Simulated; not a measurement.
# P3H (singlet): one geometry, many settings

Aim: run P3H (singlet) at one geometry under a spread of methods and options, and see what each costs and gives.

The runs use an electronic-structure code, Gaussian basis; the settings change from run to run.

21 further runs of the same task are left out: 8 for a known fault of the program, 4 that didn't finish, 9 set aside as unsound or not needed.

### Step 1. What is computed

The geometry is a PBE0/def2-TZVP stationary point (not a proven minimum).

4 atoms, charge 0, spin multiplicity 1.

Atoms are counted from 1 here; the program's logs count them from 0.

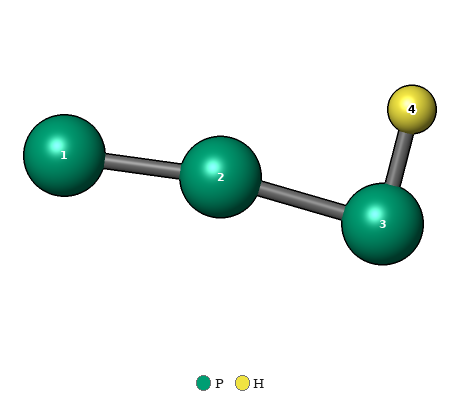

The structure; phosphorus teal, hydrogen yellow; atoms are numbered from 1 in the order of the file.

### Step 2. MP2 on RHF/cc-pVDZ

Input file in.yaml:

```yaml
crystal:
  periodic: [false, false, false]
  atoms:
    - {symbol: P, position_ang: [0.000006, -0.336513, 2.449648]}
    - {symbol: P, position_ang: [-0.000047, -0.237169, 0.558764]}
    - {symbol: P, position_ang: [0.000001, -0.425129, -1.459810]}
    - {symbol: H, position_ang: [0.000040, 0.998811, -1.548602]}
basis:
  gaussian: {orbitals: cc-pVDZ}
magnetization: {spin_polarized: false}
correlation: {method: mp2, electrons: all}
```

The run is started by

```sh
$ dft run in.yaml --threads 1 --pin off --events-out ev --progress --plain --max-ram 2393MiB
```

Output:

```text
Functional definition: HF
  name "HF"
  cite "Fock, Z. Phys. 61, 126 (1930) doi:10.1007/BF01340294"
  parent pbe
  exchange = exact_x
  correlation = 0
623 factors; integrals over basis functions are off by at most 1.4e-3 eV
mean field evaluation 1: about -27828.9160 eV, gradient 1.2e1 eV
mean field evaluation 2: about -27828.9509 eV, gradient 1.2e1 eV
mean field evaluation 4: about -27829.6627 eV, gradient 2.8e0 eV
mean field evaluation 8: about -27829.7155 eV, gradient 2.3e-1 eV
mean field -27829.71727938 eV, -1022.7232463572 hartree, gradient 1.5e-6 eV, S^2 0.000000; 0 other end points of the search recorded, 0 dependent functions left out; unrestricted orbitals would lower it
mean field evaluation 16: about -27829.6843 eV, gradient 4.4e0 eV
reference -27829.71727938 eV, -1022.7232463572 hartree; 23, 23 occupied and 36, 36 virtual orbitals, 623 factors
second order -10.24846260 eV of doubles, -0.00000000 eV of singles
Total energy: -27839.96574197 eV, -1023.0998704109 hartree
```

Run time: 2.3 s. Hardware: 1 thread of Intel Xeon at 2.50GHz, shared host.

### Step 3. HF/cc-pVDZ

Edit in.yaml of step 2 so:

```diff
@@ -10,2 +10,3 @@
 magnetization: {spin_polarized: false}
-correlation: {method: mp2, electrons: all}
+hamiltonian: {xc: hf}
+output: {orbitals: {seedname: orbitals}}
```

Same command.

Output:

```text
Functional definition: HF
  name "HF"
  cite "Fock, Z. Phys. 61, 126 (1930) doi:10.1007/BF01340294"
  parent pbe
  exchange = exact_x
  correlation = 0
623 factors; integrals over basis functions are off by at most 1.4e-3 eV
mean field evaluation 1: about -27828.9160 eV, gradient 1.2e1 eV
mean field evaluation 2: about -27828.9509 eV, gradient 1.2e1 eV
mean field evaluation 4: about -27829.6627 eV, gradient 2.8e0 eV
mean field evaluation 8: about -27829.7155 eV, gradient 2.3e-1 eV
mean field -27829.71727938 eV, -1022.7232463572 hartree, gradient 2.1e-5 eV, S^2 0.000000; 0 other end points of the search recorded, 0 dependent functions left out
reference -27829.71727938 eV, -1022.7232463572 hartree; 23, 23 occupied and 36, 36 virtual orbitals, 623 factors
Total energy: -27829.71727938 eV, -1022.7232463572 hartree
```

Wall time 1.8 s (1 thread of Intel Xeon at 2.50GHz, shared host).

### Step 4. BCCD on RHF/6-31++G**

Edit in.yaml of step 3 so:

```diff
@@ -8,5 +8,5 @@
 basis:
-  gaussian: {orbitals: cc-pVDZ}
+  gaussian: {orbitals: "6-31++G**"}
 magnetization: {spin_polarized: false}
-hamiltonian: {xc: hf}
-output: {orbitals: {seedname: orbitals}}
+correlation: {method: bccd, electrons: outside_noble_gas}
+scf: {lower_state_search: off}
```

The command is unchanged.

Output (excerpt; [...] marks lines left out):

```text
Functional definition: HF
  name "HF"
  cite "Fock, Z. Phys. 61, 126 (1930) doi:10.1007/BF01340294"
  parent pbe
[...]
644 factors; integrals over basis functions are off by at most 1.2e-3 eV
[...]
mean field -27828.01448038 eV, -1022.6606696483 hartree, gradient 3.0e-6 eV, S^2 0.000000; 0 other end points of the search recorded, 0 dependent functions left out
15 core orbitals not correlated: weight in the atoms' cores, before any rotation towards them, 1.000 or more for the frozen orbitals, at most 0.000 for the correlated occupied ones
reference -27828.01448038 eV, -1022.6606696483 hartree; 8, 8 occupied and 52, 52 virtual orbitals, 644 factors
second order -9.23622991 eV of doubles, -0.00000000 eV of singles
cycle   1  -9.49384248 eV  change   -2.6e-1 eV  update   1.3e-1
[...]
cycle  13  -9.95691442 eV  change    1.3e-7 eV  update   5.5e-6
Total energy: -27837.97139480 eV, -1023.0265795041 hartree
Checks for a lower state left out: stability, starts, cluster_reference, orbital_swaps, neighbouring_geometries, increment
```

Run time: 5.5 s. Hardware: 1 thread of Intel Xeon at 2.50GHz, shared host.

From the report: correlation -9.9569 eV; largest double amplitude 0.10.

### Step 5. CCSD on UHF/STO-3G

Edit in.yaml of step 4 so:

```diff
@@ -8,5 +8,4 @@
 basis:
-  gaussian: {orbitals: "6-31++G**"}
-magnetization: {spin_polarized: false}
-correlation: {method: bccd, electrons: outside_noble_gas}
-scf: {lower_state_search: off}
+  gaussian: {orbitals: STO-3G}
+magnetization: {spin_polarized: true, initial_magnetization: 0}
+correlation: {method: ccsd, electrons: outside_noble_gas}
```

Same command.

Output (excerpt; [...] marks lines left out):

```text
Functional definition: HF
  name "HF"
  cite "Fock, Z. Phys. 61, 126 (1930) doi:10.1007/BF01340294"
  parent pbe
[...]
298 factors; integrals over basis functions are off by at most 1.9e-5 eV
[...]
mean field -27516.03437981 eV, -1011.1956124201 hartree, gradient 2.1e-6 eV, S^2 1.275146; 18 other end points of the search recorded, 0 dependent functions left out
determinant -27516.03437981 eV, -1011.1956124201 hartree, with singles and doubles -27520.11843087 eV, -1011.3456985280 hartree
determinant -27515.55608203 eV, -1011.1780353009 hartree, with singles and doubles -27520.18479725 eV, -1011.3481374477 hartree
determinant -27515.21167355 eV, -1011.1653785227 hartree, with singles and doubles -27518.51125908 eV, -1011.2866360543 hartree
determinant -27514.59869081 eV, -1011.1428518225 hartree, with singles and doubles -27518.40474560 eV, -1011.2827217561 hartree
[...]
determinant -27515.38256441 eV, -1011.1716586460 hartree, with singles and doubles -27520.19241419 eV, -1011.3484173650 hartree
determinant -27515.13763729 eV, -1011.1626577401 hartree, with singles and doubles -27520.15635870 eV, -1011.3470923503 hartree
determinant -27515.13763729 eV, -1011.1626577401 hartree, with singles and doubles -27520.16016907 eV, -1011.3472323788 hartree
15 core orbitals not correlated: weight in the atoms' cores, before any rotation towards them, 0.999 or more for the frozen orbitals, at most 0.000 for the correlated occupied ones
reference -27516.03437981 eV, -1011.1956124201 hartree; 8, 8 occupied and 5, 5 virtual orbitals, 298 factors
second order -2.33999582 eV of doubles, -0.00000000 eV of singles
cycle   1  -4.15723697 eV  change    1.5e-6 eV  update   3.4e-6
WARN: the results are in doubt because among natural orbitals full CI differs from the method by -0.150 eV
Total energy: -27520.19161679 eV, -1011.3483880610 hartree
In doubt: among natural orbitals full CI differs from the method by -0.150 eV
```

It took 13 s on 1 thread of Intel Xeon at 2.50GHz, shared host.

From the report: ⟨S²⟩ of the determinant 1.275 (pure singlet: 0.00); correlation -4.1572 eV; T1 0.113; largest double amplitude 0.17. The determinant is far from a pure spin state, so its energy mixes those of several spin states (harmless only where they are near-degenerate, as at dissociation). Mind the lines of doubt at the end of the log.

### Step 6. FCI/STO-3G

Edit in.yaml of step 5 so:

```diff
@@ -9,3 +9,2 @@
   gaussian: {orbitals: STO-3G}
-magnetization: {spin_polarized: true, initial_magnetization: 0}
-correlation: {method: ccsd, electrons: outside_noble_gas}
+correlation: {method: fci, electrons: outside_noble_gas}
```

Same command.

Output (excerpt; [...] marks lines left out):

```text
Functional definition: HF
  name "HF"
  cite "Fock, Z. Phys. 61, 126 (1930) doi:10.1007/BF01340294"
  parent pbe
[...]
487 factors; integrals over basis functions are off by at most 2.7e-8 eV
[...]
mean field -27515.13772328 eV, -1011.1626609004 hartree, gradient 7.5e-6 eV, S^2 0.000000; 4 other end points of the search recorded, 0 dependent functions left out; unrestricted orbitals would lower it
15 core orbitals not correlated: weight in the atoms' cores, before any rotation towards them, 0.999 or more for the frozen orbitals, at most 0.000 for the correlated occupied ones
reference -27515.13772328 eV, -1011.1626609004 hartree; 8, 8 occupied and 5, 5 virtual orbitals, 487 factors
state -27520.51881453 eV, -1011.3604123564 hartree
Total energy: -27520.51881453 eV, -1011.3604123564 hartree
```

Run time: 22 s. Hardware: 1 thread of Intel Xeon at 2.50GHz, shared host.

From the report: 1,656,369 determinants, symmetry A.

### Step 7. BCCD(T) on UHF/6-31G

Edit in.yaml of step 6 so:

```diff
@@ -8,3 +8,5 @@
 basis:
-  gaussian: {orbitals: STO-3G}
-correlation: {method: fci, electrons: outside_noble_gas}
+  gaussian: {orbitals: 6-31G}
+magnetization: {spin_polarized: true, initial_magnetization: 0}
+correlation: {method: bccd_t, electrons: outside_noble_gas}
+output: {forces: true}
```

Launched as before.

Output (excerpt; [...] marks lines left out):

```text
Functional definition: HF
  name "HF"
  cite "Fock, Z. Phys. 61, 126 (1930) doi:10.1007/BF01340294"
  parent pbe
[...]
452 factors; integrals over basis functions are off by at most 2.5e-4 eV
[...]
mean field -27825.00841777 eV, -1022.5501988850 hartree, gradient 1.3e-6 eV, S^2 0.880653; 13 other end points of the search recorded, 0 dependent functions left out
determinant -27825.00841777 eV, -1022.5501988850 hartree, with singles and doubles -27830.42719335 eV, -1022.7493352145 hartree
determinant -27824.10897729 eV, -1022.5171450571 hartree, with singles and doubles -27828.66973165 eV, -1022.6847496882 hartree
determinant -27822.27056260 eV, -1022.4495845633 hartree, with singles and doubles -27826.95846652 eV, -1022.6218618547 hartree
15 core orbitals not correlated: weight in the atoms' cores, before any rotation towards them, 1.000 or more for the frozen orbitals, at most 0.000 for the correlated occupied ones
reference -27825.00841777 eV, -1022.5501988850 hartree; 8, 8 occupied and 18, 18 virtual orbitals, 452 factors
second order -4.05102679 eV of doubles, -0.00000000 eV of singles
cycle   1  -5.37984818 eV  change    3.9e-2 eV  update   9.8e-2
[...]
cycle  19  -5.41944556 eV  change    1.2e-7 eV  update   5.1e-7
perturbative correction -0.29280304 eV, -0.0107603134 hartree
[...]
Total energy: -27830.72066637 eV, -1022.7601201492 hartree
Atom 0 at     0.000006    -0.336513     2.449648 Å, force     0.000131    -0.326648     4.701882 eV/Å
Atom 1 at    -0.000047    -0.237169     0.558764 Å, force    -0.000222     0.458288    -1.165644 eV/Å
Atom 2 at     0.000001    -0.425129    -1.459810 Å, force     0.000063    -0.962327    -3.098540 eV/Å
Atom 3 at     0.000040     0.998811    -1.548602 Å, force     0.000027     0.830686    -0.437698 eV/Å
Dipole moment:     0.000011     0.150320     0.057541 e Å
```

It took 42 s on 1 thread of Intel Xeon at 2.50GHz, shared host.

From the report: ⟨S²⟩ of the determinant 0.881 (pure singlet: 0.00); correlation -5.7122 eV; largest double amplitude 0.14. The determinant is far from a pure spin state, so its energy mixes those of several spin states (harmless only where they are near-degenerate, as at dissociation).

### Step 8. All runs side by side

 † marks a result that the program doubts.

```
                level         correlated  functions  energy (eV)   time
   MP2 on RHF/cc-pVDZ                all         59  -27839.9657  2.3 s
           HF/cc-pVDZ                            59  -27829.7173  1.8 s
BCCD on RHF/6-31++G**  outside noble gas         75  -27837.9714  5.5 s
 CCSD on UHF/STO-3G †  outside noble gas         28  -27520.1916   13 s
           FCI/STO-3G  outside noble gas         28  -27520.5188   22 s
 BCCD(T) on UHF/6-31G  outside noble gas         41  -27830.7207   42 s
```

### Step 9. Results

| quantity | value |
| --- | --- |
| runs | 6 |
| quickest | HF/cc-pVDZ, 1.8 s |
| slowest | BCCD(T) on UHF/6-31G, 42 s |

**Reading.** Total energies in different bases, with other cores or another treatment of relativity can't be set against each other. BCCD(T) on UHF/6-31G took 23 times as long as HF/cc-pVDZ; the jobs differ in more than the method.
